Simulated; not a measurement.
# WC: biaxial against axial strain

Aim: for WC, strain the cell in the xy plane and along z independently.

Program: an electronic-structure code. Level of theory: DFT r2SCAN, scalar-relativistic, plane waves, PAW. These are calculated values, not measurements.

## Step 1: Starting point

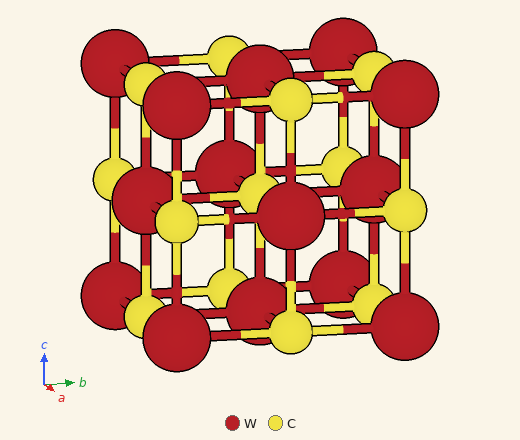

The starting structure, seen slightly off an axis (tungsten red, carbon yellow). Atoms on the faces are drawn again on the opposite ones. The cell drawn here is the conventional one.

Structure file:

```
CELL_PARAMETERS angstrom
0.00000 2.19268 2.19268
2.19268 0.00000 2.19268
2.19268 2.19268 0.00000
ATOMIC_POSITIONS crystal
W 0.00000 0.00000 0.00000
C 0.50000 0.50000 0.50000
```

It goes back to an entry of the Materials Project, which need not be the stable form.

The cell is taken as given, not relaxed at this level.

## Step 2: Zero of energy

Reference values: F = -10648.3393 eV; pressure -5.25 GPa; largest force 0.000 eV/Å; gap on the mesh none (metal). It was computed beforehand with the settings of the runs below.

## Step 3: Next: biaxial against axial strain

The cell is strained by p along both x and y and by q along z, with fractional coordinates fixed.

## Step 4: At p = -0.080, q = -0.080

The input, input.yaml:

```yaml
crystal:
  lattice:
    - [0.0, 2.01726928, 2.01726928]
    - [2.01726928, 0.0, 2.01726928]
    - [2.01726928, 2.01726928, 0.0]
  atoms:
    - { symbol: W, position: [0.0, 0.0, 0.0] }
    - { symbol: C, position: [0.5, 0.5, 0.5] }
basis:
  ecutwfc: 500
kpoints:
  mp_grid: { grid: [18, 18, 18] }
hamiltonian:
  xc: r2scan
scf:
  occupations: { method: gaussian, width: 0.15 }
output:
  forces: true
  stress: true
  eigenvalues: true
```

Run with:

```
$ dft run input.yaml --threads 1 --pin off --max-ram 2560MiB --backend cpu --events-out ev --progress --plain --runs-dir out
```

Standard output, shortened:

```text
Warning: RAYON_NUM_THREADS=1 ignored (pool sized by the plan → 1); use --threads N
[...]
Pseudopotentials: kind: paw
Pseudopotential: W, paw, valence charge 14, recommended cutoff 500 eV (meta_gga), W.paw
Pseudopotential: C, paw, valence charge 4, recommended cutoff 500 eV (meta_gga), C.paw
Functional definition: r2SCAN
[...]
Crystal: 2 atoms, lattice volume = 16.418 Å³
Basis set: ecut = 500 eV, 411 PW (Γ), exchange–correlation on 96×96×96 points (64 copies of the dense FFT grid, shifted against one another)
Bands: 13, of which v1, the nominal top of the filled ones, is band 9 counted from 1 (8 counted from 0)
Symmetry: 48 space group operations
Space group: Fm-3m (ITA 225), of the structure as read, at distance tolerance 2.5e-5 Å
k-points: 195 of 5832
[...]
SCF iter   1: F=—  HF=-10646.588992 eV  |F-HF|=—  |Δ(HF+E_count)|=         —  Δρ=7.95e-3  dr2=3.64e-3  dr2_τ=4.10e-1  ethr=1.77e-3  ⟨swp⟩=5.0  Hψ=31823  notcnv=0  defer=175
[...]
SCF iter   7: F=-10646.696086 eV  HF=-10646.696086 eV  |F-HF|=1.57e-8  |Δ(HF+E_count)|=   6.19e-8  Δρ=2.09e-5  dr2=5.98e-8  dr2_τ=1.66e-9  ethr=5.56e-10  ⟨swp⟩=8.1  Hψ=16273  notcnv=0
[...]
SCF converged after 7 iterations
Free energy (F): -10646.696086 eV
[...]
E sigma→0 (E₀):  -10646.693277 eV
Entropy (-TS):   -0.005617 eV (-2.809 meV/atom)
Fermi energy:    28.526602 eV
[...]
--- Forces (eV/Å), atoms counted from 1 ---
  atom   1  W     -0.00000000     0.00000000    -0.00000000
  atom   2  C      0.00000000     0.00000000     0.00000000
[...]
--- Stress (GPa, compression-positive) ---
      148.358263      -0.000000       0.000000
       -0.000000     148.358263      -0.000000
       -0.000000      -0.000000     148.358263
  P = ⅓ Tr σ = 148.3583 GPa (1483.583 kbar)
--- Band table (eV; the first three rows and the last of 195) ---
  k-point 0: bands = ["-48.7409", "-12.0021", "-12.0021", "-12.0021", "9.5875", "24.5826", "24.5826", "24.5826", "26.8624", "26.8624", "26.8624", "27.2906", "27.2906", "38.5997", "38.6108", "57.4831", "57.4831"]
[...]
```

Wall time 17 s (1 thread of Intel Xeon at 2.50GHz (Skylake/Cascade Lake), shared host); peak memory 0.43 GiB.

## Step 5: Point p = -0.080, q = 0.000

input.yaml: that of step 4 with these lines changed.

```diff
@@ -2,4 +2,4 @@
   lattice:
-    - [0.0, 2.01726928, 2.01726928]
-    - [2.01726928, 0.0, 2.01726928]
+    - [0.0, 2.01726928, 2.192684]
+    - [2.01726928, 0.0, 2.192684]
     - [2.01726928, 2.01726928, 0.0]
```

Run with:

```
$ dft run input.yaml --threads 1 --pin off --max-ram 2560MiB --backend cpu --events-out ev --progress --plain --runs-dir out
```

Standard output, shortened:

```text
[...]
SCF converged after 6 iterations
Free energy (F): -10647.415204 eV
[...]
E sigma→0 (E₀):  -10647.410419 eV
Entropy (-TS):   -0.009570 eV (-4.785 meV/atom)
Fermi energy:    26.125880 eV
[...]
--- Forces (eV/Å), atoms counted from 1 ---
  atom   1  W      0.00000000     0.00000000     0.00000000
  atom   2  C      0.00000000     0.00000000    -0.00000000
[...]
--- Stress (GPa, compression-positive) ---
      117.357131       0.000000      -0.000000
        0.000000     117.357131      -0.000000
       -0.000000      -0.000000      30.997995
  P = ⅓ Tr σ = 88.5708 GPa (885.708 kbar)
--- Band table (eV; the first three rows and the last of 480) ---
  k-point 0: bands = ["-51.1287", "-14.4726", "-14.4726", "-14.4499", "7.9085", "21.7555", "23.0692", "23.0692", "24.0638", "24.2313", "24.8468", "24.8468", "25.5717", "35.5922", "36.4548", "52.3743", "52.3743"]
[...]
```

Run time: 41 s. Hardware: 1 thread of Intel Xeon at 2.50GHz (Skylake/Cascade Lake), shared host; peak memory 0.53 GiB.

## Step 6: At p = -0.080, q = 0.080

input.yaml: that of step 5 with these lines changed.

```diff
@@ -2,4 +2,4 @@
   lattice:
-    - [0.0, 2.01726928, 2.192684]
-    - [2.01726928, 0.0, 2.192684]
+    - [0.0, 2.01726928, 2.36809872]
+    - [2.01726928, 0.0, 2.36809872]
     - [2.01726928, 2.01726928, 0.0]
```

Run with:

```
$ dft run input.yaml --threads 1 --pin off --max-ram 2560MiB --backend cpu --events-out ev --progress --plain --runs-dir out
```

Standard output, shortened:

```text
[...]
SCF converged after 7 iterations
Free energy (F): -10647.462201 eV
[...]
E sigma→0 (E₀):  -10647.457370 eV
Entropy (-TS):   -0.009661 eV (-4.830 meV/atom)
Fermi energy:    23.957277 eV
[...]
--- Forces (eV/Å), atoms counted from 1 ---
  atom   1  W      0.00000000     0.00000000     0.00000000
  atom   2  C      0.00000000    -0.00000000    -0.00000000
[...]
--- Stress (GPa, compression-positive) ---
       92.669517       0.000000      -0.000000
        0.000000      92.669517      -0.000000
       -0.000000      -0.000000     -12.803606
  P = ⅓ Tr σ = 57.5118 GPa (575.118 kbar)
--- Band table (eV; the first three rows and the last of 480) ---
  k-point 0: bands = ["-53.1937", "-16.6041", "-16.5806", "-16.5806", "6.4563", "19.3952", "21.0948", "21.7688", "21.7688", "22.1443", "22.9762", "22.9762", "23.9523", "33.4664", "34.6915", "48.3326", "48.3326"]
[...]
```

It took 44 s on 1 thread of Intel Xeon at 2.50GHz (Skylake/Cascade Lake), shared host; peak memory 0.53 GiB.

## Step 7: Point p = 0.000, q = -0.080

input.yaml: that of step 6 with these lines changed.

```diff
@@ -2,5 +2,5 @@
   lattice:
-    - [0.0, 2.01726928, 2.36809872]
-    - [2.01726928, 0.0, 2.36809872]
-    - [2.01726928, 2.01726928, 0.0]
+    - [0.0, 2.192684, 2.01726928]
+    - [2.192684, 0.0, 2.01726928]
+    - [2.192684, 2.192684, 0.0]
   atoms:
@@ -20 +20,5 @@
   eigenvalues: true
+  write_density: true
+  write_potential: true
+  elf: true
+  volumetric_format: npy
```

Run with:

```
$ dft run input.yaml --threads 1 --pin off --max-ram 2560MiB --backend cpu --events-out ev --progress --plain --runs-dir out
```

Standard output, shortened:

```text
Warning: RAYON_NUM_THREADS=1 ignored (pool sized by the plan → 1); use --threads N
[...]
[... 4 set-up lines as earlier in the session ...]
[...]
Crystal: 2 atoms, lattice volume = 19.398 Å³
Basis set: ecut = 500 eV, 515 PW (Γ), exchange–correlation on 96×96×96 points (64 copies of the dense FFT grid, shifted against one another)
Bands: 13, of which v1, the nominal top of the filled ones, is band 9 counted from 1 (8 counted from 0)
Symmetry: 16 space group operations
Space group: I4/mmm (ITA 139), of the structure as read, at distance tolerance 2.7e-5 Å
k-points: 480 of 5832
[...]
SCF iter   1: F=—  HF=-10647.891944 eV  |F-HF|=—  |Δ(HF+E_count)|=         —  Δρ=7.26e-3  dr2=3.82e-3  dr2_τ=2.44e-1  ethr=1.77e-3  ⟨swp⟩=5.0  Hψ=78012  notcnv=0  defer=382
[...]
SCF iter   7: F=-10647.964140 eV  HF=-10647.964140 eV  |F-HF|=4.73e-11  |Δ(HF+E_count)|=   8.81e-8  Δρ=5.79e-6  dr2=5.10e-9  dr2_τ=4.45e-10  ethr=5.56e-10  ⟨swp⟩=13.6  Hψ=53044  notcnv=0
[...]
SCF converged after 7 iterations
Free energy (F): -10647.964140 eV
[...]
E sigma→0 (E₀):  -10647.959318 eV
Entropy (-TS):   -0.009643 eV (-4.822 meV/atom)
Fermi energy:    23.852499 eV
[...]
--- Forces (eV/Å), atoms counted from 1 ---
  atom   1  W     -0.00000000     0.00000000     0.00000000
  atom   2  C      0.00000000     0.00000000    -0.00000000
[...]
--- Stress (GPa, compression-positive) ---
       11.543337       0.000000       0.000000
        0.000000      11.543337       0.000000
        0.000000       0.000000      89.815136
  P = ⅓ Tr σ = 37.6339 GPa (376.339 kbar)
--- Band table (eV; the first three rows and the last of 480) ---
  k-point 0: bands = ["-53.4128", "-16.8297", "-16.7660", "-16.7660", "6.4052", "20.3737", "20.3737", "21.4920", "22.2713", "22.3626", "22.3626", "22.9480", "22.9582", "32.3855", "34.3559", "47.5842", "50.1793"]
[...]
```

Run time: 46 s. Hardware: 1 thread of Intel Xeon at 2.50GHz (Skylake/Cascade Lake), shared host; peak memory 0.52 GiB.

Axes a, b and c in the maps are those of this run's conventional cell (a, b, c = 3.101, 3.101, 4.035 Å).

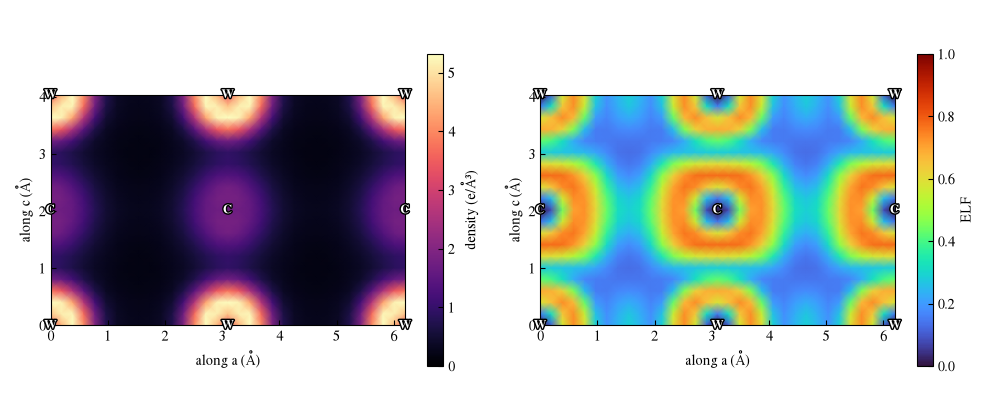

Density (left) and ELF (right) in a lattice plane of the grid's cell (edges 3.10 and 4.03 Å, at 0.000 of the third edge), which holds W and C. Only atoms in the plane are labelled. Both are smooth fields of the valence electrons: close to the nuclei they are not physical.

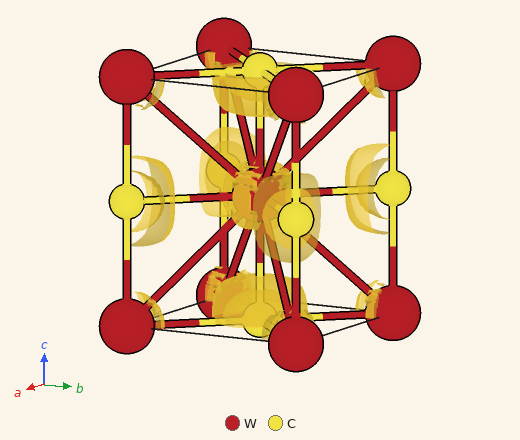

Surface of ELF = 0.72, drawn in one cell.

The highest ELF values outside the cores: 0.78 in the shell around C, 0.6 Å from C.

## Step 8: Point p = 0.000, q = 0.080

input.yaml: that of step 7 with these lines changed.

```diff
@@ -2,4 +2,4 @@
   lattice:
-    - [0.0, 2.192684, 2.01726928]
-    - [2.192684, 0.0, 2.01726928]
+    - [0.0, 2.192684, 2.36809872]
+    - [2.192684, 0.0, 2.36809872]
     - [2.192684, 2.192684, 0.0]
@@ -20,5 +20 @@
   eigenvalues: true
-  write_density: true
-  write_potential: true
-  elf: true
-  volumetric_format: npy
```

Run with:

```
$ dft run input.yaml --threads 1 --pin off --max-ram 2560MiB --backend cpu --events-out ev --progress --plain --runs-dir out
```

Standard output, shortened:

```text
[...]
SCF converged after 8 iterations
Free energy (F): -10648.069190 eV
[...]
E sigma→0 (E₀):  -10648.063000 eV
Entropy (-TS):   -0.012379 eV (-6.190 meV/atom)
Fermi energy:    19.909016 eV
[...]
--- Forces (eV/Å), atoms counted from 1 ---
  atom   1  W     -0.00000000     0.00000000     0.00000000
  atom   2  C      0.00000000    -0.00000000    -0.00000000
[...]
--- Stress (GPa, compression-positive) ---
      -17.858652       0.000000       0.000000
        0.000000     -17.858652      -0.000000
        0.000000       0.000000     -38.665726
  P = ⅓ Tr σ = -24.7943 GPa (-247.943 kbar)
--- Band table (eV; the first three rows and the last of 480) ---
  k-point 0: bands = ["-57.4683", "-20.8763", "-20.8546", "-20.8546", "3.9084", "16.8063", "17.6987", "17.6987", "18.4092", "18.8067", "18.9873", "18.9873", "19.3897", "26.3859", "30.6155", "41.7982", "41.7982"]
[...]
```

Run time: 45 s. Hardware: 1 thread of Intel Xeon at 2.50GHz (Skylake/Cascade Lake), shared host; peak memory 0.55 GiB.

## Step 9: At p = 0.080, q = -0.080

input.yaml: that of step 8 with these lines changed.

```diff
@@ -2,5 +2,5 @@
   lattice:
-    - [0.0, 2.192684, 2.36809872]
-    - [2.192684, 0.0, 2.36809872]
-    - [2.192684, 2.192684, 0.0]
+    - [0.0, 2.36809872, 2.01726928]
+    - [2.36809872, 0.0, 2.01726928]
+    - [2.36809872, 2.36809872, 0.0]
   atoms:
```

Run with:

```
$ dft run input.yaml --threads 1 --pin off --max-ram 2560MiB --backend cpu --events-out ev --progress --plain --runs-dir out
```

Standard output, shortened:

```text
Warning: RAYON_NUM_THREADS=1 ignored (pool sized by the plan → 1); use --threads N
[...]
[... 4 set-up lines as earlier in the session ...]
[...]
Crystal: 2 atoms, lattice volume = 22.625 Å³
Basis set: ecut = 500 eV, 587 PW (Γ), exchange–correlation on 96×96×100 points (64 copies of the dense FFT grid, shifted against one another)
Bands: 13, of which v1, the nominal top of the filled ones, is band 9 counted from 1 (8 counted from 0)
[... 1 set-up line as earlier in the session ...]
Space group: I4/mmm (ITA 139), of the structure as read, at distance tolerance 2.8e-5 Å
k-points: 480 of 5832
[...]
SCF iter   1: F=—  HF=-10647.554249 eV  |F-HF|=—  |Δ(HF+E_count)|=         —  Δρ=7.73e-3  dr2=5.78e-3  dr2_τ=1.69e-1  ethr=1.77e-3  ⟨swp⟩=5.0  Hψ=77068  notcnv=0  defer=284
[...]
SCF iter   8: F=-10647.604261 eV  HF=-10647.604261 eV  |F-HF|=2.54e-9  |Δ(HF+E_count)|=   1.41e-7  Δρ=1.08e-5  dr2=2.16e-8  dr2_τ=1.02e-9  ethr=5.56e-10  ⟨swp⟩=9.2  Hψ=36255  notcnv=0
[...]
SCF converged after 8 iterations
Free energy (F): -10647.604261 eV
[...]
E sigma→0 (E₀):  -10647.597199 eV
Entropy (-TS):   -0.014124 eV (-7.062 meV/atom)
Fermi energy:    20.002465 eV
[...]
--- Forces (eV/Å), atoms counted from 1 ---
  atom   1  W      0.00000000     0.00000000    -0.00000000
  atom   2  C      0.00000000     0.00000000     0.00000000
[...]
--- Stress (GPa, compression-positive) ---
      -37.373889       0.000000       0.000000
        0.000000     -37.373889       0.000000
        0.000000       0.000000      49.329740
  P = ⅓ Tr σ = -8.4727 GPa (-84.727 kbar)
--- Band table (eV; the first three rows and the last of 480) ---
  k-point 0: bands = ["-57.2033", "-20.6899", "-20.6155", "-20.6155", "3.9267", "17.0717", "17.0717", "18.3448", "18.7249", "18.7682", "18.8266", "18.8266", "19.5409", "28.0825", "30.9576", "40.2907", "43.2057"]
[...]
```

It took 40 s on 1 thread of Intel Xeon at 2.50GHz (Skylake/Cascade Lake), shared host; peak memory 0.56 GiB.

## Step 10: Point p = 0.080, q = 0.000

input.yaml: that of step 9 with these lines changed.

```diff
@@ -2,4 +2,4 @@
   lattice:
-    - [0.0, 2.36809872, 2.01726928]
-    - [2.36809872, 0.0, 2.01726928]
+    - [0.0, 2.36809872, 2.192684]
+    - [2.36809872, 0.0, 2.192684]
     - [2.36809872, 2.36809872, 0.0]
```

Run with:

```
$ dft run input.yaml --threads 1 --pin off --max-ram 2560MiB --backend cpu --events-out ev --progress --plain --runs-dir out
```

Standard output, shortened:

```text
[...]
SCF converged after 7 iterations
Free energy (F): -10647.660284 eV
[...]
E sigma→0 (E₀):  -10647.652984 eV
Entropy (-TS):   -0.014600 eV (-7.300 meV/atom)
Fermi energy:    18.164373 eV
[...]
--- Forces (eV/Å), atoms counted from 1 ---
  atom   1  W      0.00000000    -0.00000000     0.00000000
  atom   2  C     -0.00000000     0.00000000     0.00000000
[...]
--- Stress (GPa, compression-positive) ---
      -47.508414       0.000000       0.000000
        0.000000     -47.508414       0.000000
        0.000000      -0.000000     -28.584866
  P = ⅓ Tr σ = -41.2006 GPa (-412.006 kbar)
--- Band table (eV; the first three rows and the last of 480) ---
  k-point 0: bands = ["-59.2376", "-22.6388", "-22.6388", "-22.6279", "2.8631", "15.6835", "15.6835", "16.4321", "17.0128", "17.3028", "17.3028", "17.4170", "17.4452", "23.9196", "28.9649", "38.3321", "39.9560"]
[...]
```

Wall time 42 s (1 thread of Intel Xeon at 2.50GHz (Skylake/Cascade Lake), shared host); peak memory 0.57 GiB.

## Step 11: At p = 0.080, q = 0.080

input.yaml: that of step 10 with these lines changed.

```diff
@@ -2,4 +2,4 @@
   lattice:
-    - [0.0, 2.36809872, 2.192684]
-    - [2.36809872, 0.0, 2.192684]
+    - [0.0, 2.36809872, 2.36809872]
+    - [2.36809872, 0.0, 2.36809872]
     - [2.36809872, 2.36809872, 0.0]
```

Run with:

```
$ dft run input.yaml --threads 1 --pin off --max-ram 2560MiB --backend cpu --events-out ev --progress --plain --runs-dir out
```

Standard output, shortened:

```text
[...]
SCF converged after 8 iterations
Free energy (F): -10647.112337 eV
[...]
E sigma→0 (E₀):  -10647.105636 eV
Entropy (-TS):   -0.013402 eV (-6.701 meV/atom)
Fermi energy:    16.555248 eV
[...]
--- Forces (eV/Å), atoms counted from 1 ---
  atom   1  W     -0.00000000     0.00000000     0.00000000
  atom   2  C      0.00000000    -0.00000000    -0.00000000
[...]
--- Stress (GPa, compression-positive) ---
      -54.879756       0.000000       0.000000
        0.000000     -54.879756      -0.000000
        0.000000       0.000000     -54.879756
  P = ⅓ Tr σ = -54.8798 GPa (-548.798 kbar)
--- Band table (eV; the first three rows and the last of 195) ---
  k-point 0: bands = ["-60.9377", "-24.3264", "-24.3264", "-24.3264", "1.9263", "14.5146", "14.5146", "14.5146", "15.7908", "15.7908", "15.8737", "15.8737", "15.8737", "21.1433", "27.3459", "36.5643", "36.5643"]
[...]
```

Run time: 22 s. Hardware: 1 thread of Intel Xeon at 2.50GHz (Skylake/Cascade Lake), shared host; peak memory 0.47 GiB.

## Step 12: Point p = -0.080, q = -0.040

input.yaml: that of step 11 with these lines changed.

```diff
@@ -2,5 +2,5 @@
   lattice:
-    - [0.0, 2.36809872, 2.36809872]
-    - [2.36809872, 0.0, 2.36809872]
-    - [2.36809872, 2.36809872, 0.0]
+    - [0.0, 2.01726928, 2.10497664]
+    - [2.01726928, 0.0, 2.10497664]
+    - [2.01726928, 2.01726928, 0.0]
   atoms:
```

Run with:

```
$ dft run input.yaml --threads 1 --pin off --max-ram 2560MiB --backend cpu --events-out ev --progress --plain --runs-dir out
```

Standard output, shortened:

```text
Warning: RAYON_NUM_THREADS=1 ignored (pool sized by the plan → 1); use --threads N
[...]
[... 4 set-up lines as earlier in the session ...]
[...]
Crystal: 2 atoms, lattice volume = 17.132 Å³
Basis set: ecut = 500 eV, 427 PW (Γ), exchange–correlation on 96×96×96 points (64 copies of the dense FFT grid, shifted against one another)
Bands: 13, of which v1, the nominal top of the filled ones, is band 9 counted from 1 (8 counted from 0)
[... 1 set-up line as earlier in the session ...]
Space group: I4/mmm (ITA 139), of the structure as read, at distance tolerance 2.6e-5 Å
k-points: 480 of 5832
[...]
SCF iter   1: F=—  HF=-10647.086904 eV  |F-HF|=—  |Δ(HF+E_count)|=         —  Δρ=7.97e-3  dr2=4.04e-3  dr2_τ=3.58e-1  ethr=1.77e-3  ⟨swp⟩=5.0  Hψ=78479  notcnv=0  defer=435
[...]
SCF iter   7: F=-10647.183773 eV  HF=-10647.183773 eV  |F-HF|=6.26e-10  |Δ(HF+E_count)|=   2.73e-8  Δρ=2.77e-6  dr2=4.82e-10  dr2_τ=5.95e-11  ethr=3.46e-10  ⟨swp⟩=2.6  Hψ=25976  notcnv=0
[...]
SCF converged after 7 iterations
Free energy (F): -10647.183773 eV
[...]
E sigma→0 (E₀):  -10647.179755 eV
Entropy (-TS):   -0.008037 eV (-4.018 meV/atom)
Fermi energy:    27.293911 eV
[...]
--- Forces (eV/Å), atoms counted from 1 ---
  atom   1  W      0.00000000     0.00000000     0.00000000
  atom   2  C      0.00000000    -0.00000000    -0.00000000
[...]
--- Stress (GPa, compression-positive) ---
      132.074820       0.000000      -0.000000
        0.000000     132.074820      -0.000000
       -0.000000      -0.000000      76.597838
  P = ⅓ Tr σ = 113.5825 GPa (1135.825 kbar)
--- Band table (eV; the first three rows and the last of 480) ---
  k-point 0: bands = ["-49.9809", "-13.2909", "-13.2909", "-13.2620", "8.7129", "23.0990", "23.7943", "23.7943", "25.4563", "25.6704", "25.8371", "25.8371", "26.4171", "36.9397", "37.4716", "54.7734", "54.7734"]
[...]
```

It took 46 s on 1 thread of Intel Xeon at 2.50GHz (Skylake/Cascade Lake), shared host; peak memory 0.52 GiB.

## Step 13: p = -0.080, q = 0.040

input.yaml: that of step 12 with these lines changed.

```diff
@@ -2,4 +2,4 @@
   lattice:
-    - [0.0, 2.01726928, 2.10497664]
-    - [2.01726928, 0.0, 2.10497664]
+    - [0.0, 2.01726928, 2.28039136]
+    - [2.01726928, 0.0, 2.28039136]
     - [2.01726928, 2.01726928, 0.0]
```

Run with:

```
$ dft run input.yaml --threads 1 --pin off --max-ram 2560MiB --backend cpu --events-out ev --progress --plain --runs-dir out
```

Standard output, shortened:

```text
[...]
SCF converged after 7 iterations
Free energy (F): -10647.487366 eV
[...]
E sigma→0 (E₀):  -10647.482795 eV
Entropy (-TS):   -0.009142 eV (-4.571 meV/atom)
Fermi energy:    25.016526 eV
[...]
--- Forces (eV/Å), atoms counted from 1 ---
  atom   1  W     -0.00000000    -0.00000000    -0.00000000
  atom   2  C      0.00000000     0.00000000    -0.00000000
[...]
--- Stress (GPa, compression-positive) ---
      104.127483       0.000000       0.000000
        0.000000     104.127483       0.000000
        0.000000      -0.000000       3.322275
  P = ⅓ Tr σ = 70.5257 GPa (705.257 kbar)
--- Band table (eV; the first three rows and the last of 480) ---
  k-point 0: bands = ["-52.1954", "-15.5652", "-15.5652", "-15.5602", "7.1599", "20.5255", "22.3986", "22.3986", "22.5287", "23.1404", "23.8918", "23.8918", "24.7492", "34.4599", "35.5335", "50.2412", "50.2412"]
[...]
```

It took 46 s on 1 thread of Intel Xeon at 2.50GHz (Skylake/Cascade Lake), shared host; peak memory 0.53 GiB.

[end of part 1 of 2]
